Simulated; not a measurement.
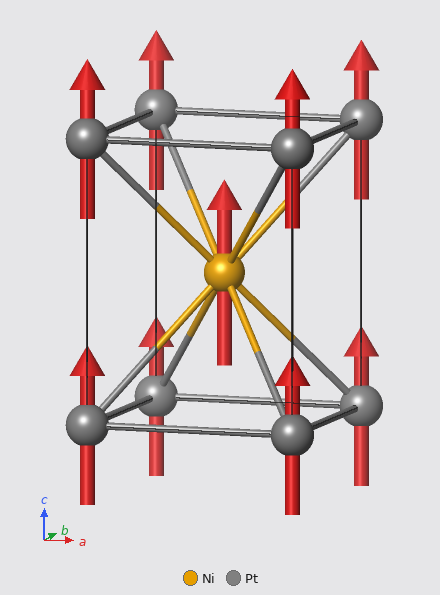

Crystal structure, ball-and-stick style, seen slightly off an axis. Atoms at the boundary of the simulation cell (the box) are drawn once for each face, edge or corner they touch. Arrows are the site magnetic moments above 0.25 μB; longer means larger, and red and blue are up and down (without spin-orbit coupling the axis itself is arbitrary).

This is the state reached for NiPt. Run with DFT PBE, scalar-relativistic, plane waves, PAW and these settings: wavefunction cutoff 420 eV, k-grid 16×16×12, Gaussian smearing of 0.2 eV, collinear spins.

What is the magnetic arrangement?

Ferromagnetic (within this cell). Site moments: 1 Ni +0.7 μB and 1 Pt +0.3 μB. The net spin moment of the whole cell is 1.0 μB.

The initial geometry was a structure listed in the Materials Project. Relaxation method: DFT PBE, scalar-relativistic, plane waves, PAW.

Cost: the PBE cell relaxation behind this (2 atoms in its input) needed 3 min (wall time) on one thread (processor not recorded). The program was a development build.
